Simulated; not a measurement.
# Field-gradient calculation, with input and output: CO2

CO2 (Pa-3, 12 atoms in the cell), computed with DFT, r2SCAN, plane-wave PAW, default files, scalar-relativistic, frozen cores, no spin polarisation.

The structure derives from a Materials Project entry. It belongs to a series of runs on one base structure; here: functional r2SCAN. Figures and captions count atoms from 1; the log counts them from 0 in places.

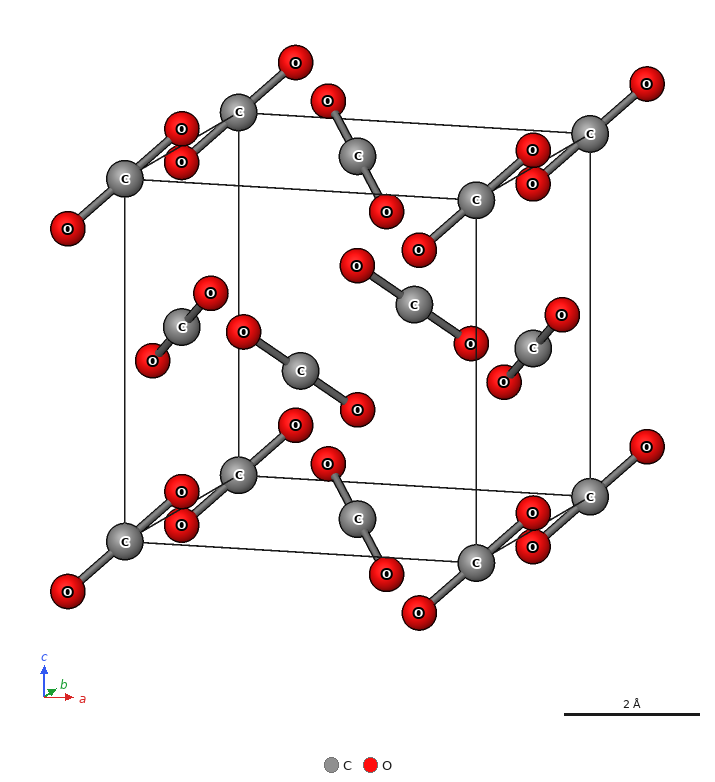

Fig. 1: The input geometry (ball-and-stick view of the cell of the calculation, seen slightly off an axis). Near neighbours in the crystal (not all of them lie inside the picture): C has 2 O at 1.17 Å; O has 1 C at 1.17 Å.

Input file
```yaml
crystal:
  lattice:
    - [5.49707328, 0.0, 0.0]
    - [0.0, 5.49707328, 0.0]
    - [0.0, 0.0, 5.49707328]
  atoms:
    - { symbol: C, position: [0.0, 0.0, 0.0] }
    - { symbol: C, position: [0.5, 0.0, 0.5] }
    - { symbol: C, position: [0.5, 0.5, 0.0] }
    - { symbol: C, position: [0.0, 0.5, 0.5] }
    - { symbol: O, position: [0.12253698, 0.12253698, 0.12253698] }
    - { symbol: O, position: [0.37746302, 0.87746302, 0.62253698] }
    - { symbol: O, position: [0.62253698, 0.37746302, 0.87746302] }
    - { symbol: O, position: [0.87746302, 0.62253698, 0.37746302] }
    - { symbol: O, position: [0.87746302, 0.87746302, 0.87746302] }
    - { symbol: O, position: [0.62253698, 0.12253698, 0.37746302] }
    - { symbol: O, position: [0.37746302, 0.62253698, 0.12253698] }
    - { symbol: O, position: [0.12253698, 0.37746302, 0.62253698] }
kpoints:
  mp_grid: { grid: [4, 4, 4] }
scf:
  occupations: { method: fermi_dirac, width: 0.02 }
hamiltonian:
  xc: r2scan
  pseudopotentials: { kind: paw, frozen_core: stored }
output:
  forces: true
  stress: true
  populations: true
  efg: { quadrupole_moments_barn: { O: -0.02558 } }
```

Machine: 1 thread of AMD EPYC (Zen 5), 64 GiB of memory available, shared host.

Launch command:
```bash
dft run input.yaml --threads 1 --pin off --max-ram 3072MiB --backend cpu --events-out ev --progress --plain --runs-dir out
```

The program's output
```
Engine: dft, x86_64-unknown-linux-gnu
Pseudopotentials: kind: paw
Pseudopotential: C, paw, valence charge 4, recommended cutoff 500 eV (meta_gga), C.paw
Pseudopotential: O, paw, valence charge 6, recommended cutoff 500 eV (meta_gga), O.paw
Functional definition: r2SCAN
  parameter k0 = 0.174
  parameter k1 = 0.065
  parameter a1 = 4.9479
  exchange = r2scan_x(k0 = k0, k1 = k1, a1 = a1)
  correlation = r2scan_c
Crystal: 12 atoms, lattice volume = 166.110 Å³
Basis set: ecut = 500 eV, 4169 PW (Γ), exchange–correlation on 180×180×180 points (64 copies of the dense FFT grid, shifted against one another)
Bands: 44, of which v1, the nominal top of the filled ones, is band 32 counted from 1 (31 counted from 0)
Symmetry: 24 space group operations
Space group: Pa-3 (ITA 205), of the structure as read, at distance tolerance 5.5e-5 Å
k-points: 11 of 64
Non-local potential: C, projectors of the file, l = 0: 2, l = 1: 2, l = 2: 1
Non-local potential: O, projectors of the file, l = 0: 2, l = 1: 2, l = 2: 1
PAW form: soft (Blöchl's): semilocal exchange-correlation on the pseudo side does not see the compensation charge
PAW frozen core: C, as the file was generated: the input asks for it (`frozen_core: stored`)
PAW frozen core: O, as the file was generated: the input asks for it (`frozen_core: stored`)
PAW one-centre angular grid: C, 302 points (default); XC on 239 of its mesh's 2573 points in the sphere
PAW one-centre angular grid: O, 302 points (default); XC on 160 Gauss nodes
Initial density: superposition of atomic densities (neutral atoms: chi_scale 0, normalization atom), corrected by the library's trained network
Initial wavefunctions: pseudopotential atomic-orbital guess
Functional: x = r2scan, c = r2scan; τ floored in thin density (d = 2e-4 eV/Å³)
SCF iter   1: F=—  HF=-5550.830446 eV  |F-HF|=—  |Δ(HF+E_count)|=         —  Δρ=8.30e-3  dr2=6.95e-2  dr2_τ=1.97e0  ethr=1.77e-3  ⟨swp⟩=6.5  Hψ=2175  notcnv=0  defer=4
preconditioner: auto → Resta (q_TF=auto, 2.327 Å⁻¹)  ε∞=2.8  [insulator: Δε(μ)=7.528 eV  Ē_g=17.207 eV  σ=0.020 eV  W_gap=1.00  n_scr=32 (ndim 8)  ℏωp=23.0 eV  f_vac=0.135  D(μ)=0.00/eV (n_scr^D=0)  ε∞_Penn≈2.8]
SCF iter   2: F=—  HF=-5550.911333 eV  |F-HF|=—  |Δ(HF+E_count)|=   8.09e-2  Δρ=4.44e-3  dr2=1.11e-2  dr2_τ=3.02e-3  ethr=1.09e-4  ⟨swp⟩=2.0  Hψ=998  notcnv=0  defer=58
SCF iter   3: F=—  HF=-5550.905371 eV  |F-HF|=—  |Δ(HF+E_count)|=   5.96e-3  Δρ=1.29e-3  dr2=1.78e-3  dr2_τ=4.03e-4  ethr=1.73e-5  ⟨swp⟩=2.1  Hψ=768  notcnv=0  defer=58
SCF iter   4: F=—  HF=-5550.905000 eV  |F-HF|=—  |Δ(HF+E_count)|=   3.72e-4  Δρ=3.40e-4  dr2=1.19e-4  dr2_τ=1.35e-5  ethr=2.78e-6  ⟨swp⟩=2.2  Hψ=730  notcnv=0  defer=58
SCF iter   5: F=—  HF=-5550.905095 eV  |F-HF|=—  |Δ(HF+E_count)|=   9.54e-5  Δρ=1.31e-4  dr2=1.93e-5  dr2_τ=2.93e-6  ethr=1.87e-7  ⟨swp⟩=2.0  Hψ=690  notcnv=0  defer=58
SCF iter   6: F=—  HF=-5550.905011 eV  |F-HF|=—  |Δ(HF+E_count)|=   8.44e-5  Δρ=3.84e-5  dr2=1.76e-6  dr2_τ=1.07e-7  ethr=3.01e-8  ⟨swp⟩=3.0  Hψ=870  notcnv=0  defer=58
SCF iter   7: F=-5550.905012 eV  HF=-5550.905012 eV  |F-HF|=2.37e-8  |Δ(HF+E_count)|=   1.67e-6  Δρ=1.04e-5  dr2=8.32e-8  dr2_τ=1.59e-8  ethr=1.56e-10  ⟨swp⟩=9.3  Hψ=2404  notcnv=0
SCF 1 converged in 7 iterations: F = -5550.905012 eV  dr2 = 8.32e-8
  greatest PAW one-centre occupation: 0.889 electrons in one spin orbital (limit 2), on the O atom at site 11 (counted from 0), in its partial waves of l = 0
```

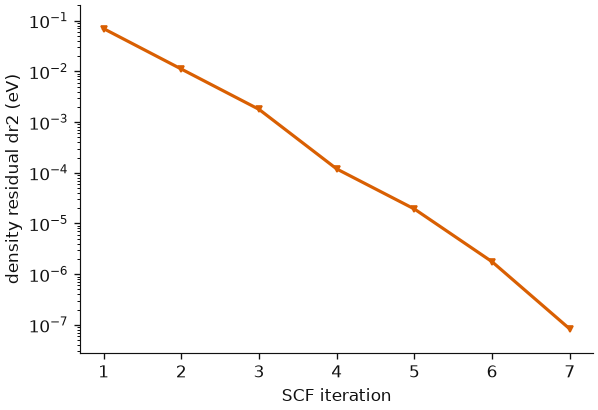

Fig. 2: Convergence of the self-consistent field: density residual dr2 against the SCF iteration. The residual falls at every step.

```
SCF converged after 7 iterations
Free energy (F): -5550.905012 eV
Harris-Foulkes:  -5550.905012 eV  (|F-HF|=2.37e-8)
Internal energy: -5550.905012 eV  (E = F + TS)
E sigma→0 (E₀):  -5550.905012 eV
Fermi energy:    1.643409 eV
--- Per-component energies (eV) ---
  E_band       = -621.320161
  E_kinetic    = 1745.632210
  E_local      = -4634.529564  (includes V_loc(G=0)·N_el)
  E_nonlocal   = 493.546500
  E_hartree    = 1556.042002
  E_xc         = -757.220103
  E_vxc        = -1088.597700  (∫ρ·V_xc dr)
  E_paw        = -1684.708431  (= ΣΔE_a)
  E_vpaw       = -324.577672  (= ΣTr[D̂ρ^β])
  E_aug_tail   = 0.008267  (compensation charges beyond the density's cutoff)
  E_vtau       = 75.127360  (kinetic-family band-sum trace: ∫τ·v_τ [+ j·A + Jᵃ·Aᵃ] dr)
  E_ewald      = -2269.675893
  E_smearing   = -0.000000  (= −TS)
  E_closure    = -0.000000  (closes the sum)
  Σ components = -5550.905012   (vs F -5550.905012, Δ=0.00e0)
--- Forces (eV/Å), atoms counted from 1 ---
  atom   1  C      0.00000000    -0.00000000    -0.00000000
  atom   2  C      0.00000000    -0.00000000     0.00000000
  atom   3  C      0.00000000    -0.00000000    -0.00000000
  atom   4  C     -0.00000000    -0.00000000    -0.00000000
  atom   5  O     -0.43720133    -0.43720133    -0.43720133
  atom   6  O      0.43720133     0.43720133    -0.43720133
  atom   7  O     -0.43720133     0.43720133     0.43720133
  atom   8  O      0.43720133    -0.43720133     0.43720133
  atom   9  O      0.43720133     0.43720133     0.43720133
  atom  10  O     -0.43720133    -0.43720133     0.43720133
  atom  11  O      0.43720133    -0.43720133    -0.43720133
  atom  12  O     -0.43720133     0.43720133    -0.43720133
  max |Σ_I F_I| component: 2.22e-16 eV/Å
--- Stress (GPa, compression-positive) ---
       -1.786809       0.000000       0.000000
        0.000000      -1.786809       0.000000
        0.000000       0.000000      -1.786809
  P = ⅓ Tr σ = -1.7868 GPa (-17.868 kbar)
--- PAW observables at the nuclei: V_zz in 10²¹ V/m², potentials from the cell's mean, atoms counted from 1 ---
  atom   1  C  V_zz =    -3.300378   η = 0.0000   by run symmetry: allowed
            electrostatic potential = -404.276509 V   contact ρ = none
  atom   2  C  V_zz =    -3.300378   η = 0.0000   by run symmetry: allowed
            electrostatic potential = -404.276509 V   contact ρ = none
  atom   3  C  V_zz =    -3.300378   η = 0.0000   by run symmetry: allowed
            electrostatic potential = -404.276509 V   contact ρ = none
  atom   4  C  V_zz =    -3.300378   η = 0.0000   by run symmetry: allowed
            electrostatic potential = -404.276509 V   contact ρ = none
  atom   5  O  V_zz =    +8.048447   η = 0.0000   by run symmetry: allowed   C_q = -4.9781 MHz
            electrostatic potential = -614.101025 V   contact ρ = none
  atom   6  O  V_zz =    +8.048447   η = 0.0000   by run symmetry: allowed   C_q = -4.9781 MHz
            electrostatic potential = -614.101025 V   contact ρ = none
  atom   7  O  V_zz =    +8.048447   η = 0.0000   by run symmetry: allowed   C_q = -4.9781 MHz
            electrostatic potential = -614.101025 V   contact ρ = none
  atom   8  O  V_zz =    +8.048447   η = 0.0000   by run symmetry: allowed   C_q = -4.9781 MHz
            electrostatic potential = -614.101025 V   contact ρ = none
  atom   9  O  V_zz =    +8.048447   η = 0.0000   by run symmetry: allowed   C_q = -4.9781 MHz
            electrostatic potential = -614.101025 V   contact ρ = none
  atom  10  O  V_zz =    +8.048447   η = 0.0000   by run symmetry: allowed   C_q = -4.9781 MHz
            electrostatic potential = -614.101025 V   contact ρ = none
  atom  11  O  V_zz =    +8.048447   η = 0.0000   by run symmetry: allowed   C_q = -4.9781 MHz
            electrostatic potential = -614.101025 V   contact ρ = none
  atom  12  O  V_zz =    +8.048447   η = 0.0000   by run symmetry: allowed   C_q = -4.9781 MHz
            electrostatic potential = -614.101025 V   contact ρ = none
--- Band table (eV; the first three rows and the last of 11) ---
  k-point 0: bands = ["-23.8524", "-23.5860", "-23.5860", "-23.5860", "-22.6024", "-22.6024", "-22.6024", "-22.5297", "-7.7993", "-7.7993", "-7.7993", "-7.5486", "-7.1017", "-7.1017", "-7.1017", "-6.2344", "-6.2113", "-6.2113", "-6.0463", "-6.0463", "-6.0463", "-5.5126", "-5.5126", "-5.5126", "-2.9928", "-2.9928", "-2.9928", "-2.3494", "-2.3494", "-2.3494", "-2.1200", "-2.1200", "5.3769", "6.5366", "6.5366", "6.5366", "6.8684", "6.8684", "7.5336", "7.5336", "7.5336", "9.7128", "9.7128", "9.7128"]
  k-point 1: bands = ["-23.8161", "-23.6282", "-23.5858", "-23.5858", "-22.6001", "-22.5997", "-22.5919", "-22.5405", "-7.8522", "-7.8499", "-7.8401", "-7.6861", "-6.9398", "-6.9226", "-6.8900", "-6.3389", "-6.2232", "-6.1334", "-6.1023", "-6.1007", "-5.9902", "-5.6828", "-5.6151", "-5.5845", "-2.8695", "-2.8613", "-2.8590", "-2.3893", "-2.3858", "-2.2987", "-2.2385", "-2.1396", "5.8107", "6.4750", "6.6360", "6.6762", "6.6972", "6.9074", "7.3641", "7.4218", "7.4442", "8.6938", "10.0090", "10.0143"]
  k-point 2: bands = ["-23.7251", "-23.7251", "-23.5856", "-23.5856", "-22.5974", "-22.5974", "-22.5663", "-22.5663", "-7.8862", "-7.8862", "-7.8356", "-7.8356", "-6.6921", "-6.6921", "-6.6200", "-6.6200", "-6.1944", "-6.1944", "-6.1353", "-6.1353", "-5.8514", "-5.8514", "-5.7412", "-5.7412", "-2.6980", "-2.6980", "-2.5418", "-2.5418", "-2.4675", "-2.4675", "-2.2039", "-2.2039", "6.4801", "6.4801", "6.7473", "6.7473", "7.0723", "7.0723", "7.1046", "7.1046", "7.2974", "7.2974", "10.3911", "10.3911"]
  k-point 10: bands = ["-23.6521", "-23.6521", "-23.6521", "-23.6521", "-22.5863", "-22.5863", "-22.5863", "-22.5863", "-7.7329", "-7.7329", "-7.7329", "-7.7329", "-7.1442", "-7.1442", "-7.1442", "-7.1442", "-5.8326", "-5.8326", "-5.8326", "-5.8326", "-5.7103", "-5.7103", "-5.7103", "-5.7103", "-2.5062", "-2.5062", "-2.5062", "-2.5062", "-2.4865", "-2.4865", "-2.4865", "-2.4865", "6.4599", "6.4599", "6.4599", "6.4599", "7.5294", "7.5294", "7.5294", "7.5294", "8.4611", "8.4611", "8.4611", "8.4611"]
--- Löwdin populations: 12 sites ---
  site symbol       q [e]
     0      C      3.1814
     1      C      3.1814
     2      C      3.1814
     3      C      3.1814
     4      O      6.2971
     5      O      6.2971
     6      O      6.2971
     7      O      6.2971
     8      O      6.2971
     9      O      6.2971
    10      O      6.2971
    11      O      6.2971
  spilling = 0.014027 (of n_electrons = 64.000000)
```

File populations.tsv
```
# site	symbol	l	j	q
# orbitals = lowdin
# n_electrons = 64.000000
# spilling = 0.014027
0	C	0_2S	-	0.752462
0	C	1_2P	-	2.428987
1	C	0_2S	-	0.752462
1	C	1_2P	-	2.428987
2	C	0_2S	-	0.752462
2	C	1_2P	-	2.428987
3	C	0_2S	-	0.752462
3	C	1_2P	-	2.428987
4	O	0_2S	-	1.649114
4	O	1_2P	-	4.647948
5	O	0_2S	-	1.649114
5	O	1_2P	-	4.647948
6	O	0_2S	-	1.649114
6	O	1_2P	-	4.647948
7	O	0_2S	-	1.649114
7	O	1_2P	-	4.647948
8	O	0_2S	-	1.649114
8	O	1_2P	-	4.647948
9	O	0_2S	-	1.649114
9	O	1_2P	-	4.647948
10	O	0_2S	-	1.649114
10	O	1_2P	-	4.647948
11	O	0_2S	-	1.649114
11	O	1_2P	-	4.647948
```

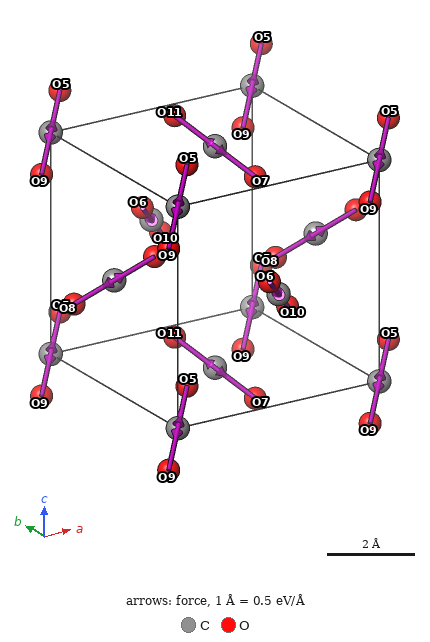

Fig. 3: Forces on the atoms as pink arrows (ball-and-stick view of the cell of the calculation, seen at an oblique angle; atoms are numbered from 1 in the order of the input). The largest act on all 8 O atoms (0.76 eV/Å). The geometry is not a stationary point of this energy.

Results in brief

| quantity | value |
| --- | --- |
| outcome | converged |
| space group (tolerance 0.01 Å) | Pa-3 (205) |
| electrons treated | 64 |
| free energy | −5550.9050 eV |
| Fermi energy | 1.643 eV |
| gap on the k-point mesh | 7.50 eV |
| pressure | −1.79 GPa |
| field gradient V_zz (10²¹ V/m²) | C −3.30, C −3.30, C −3.30, C −3.30, O 8.05, O 8.05, O 8.05, O 8.05 (the first 8 of 12 sites) |
| largest force (length of the vector), held atoms and coordinates included | 0.757 eV/Å |
| wall time | 4.3 s |
| peak memory | 0.85 GiB |
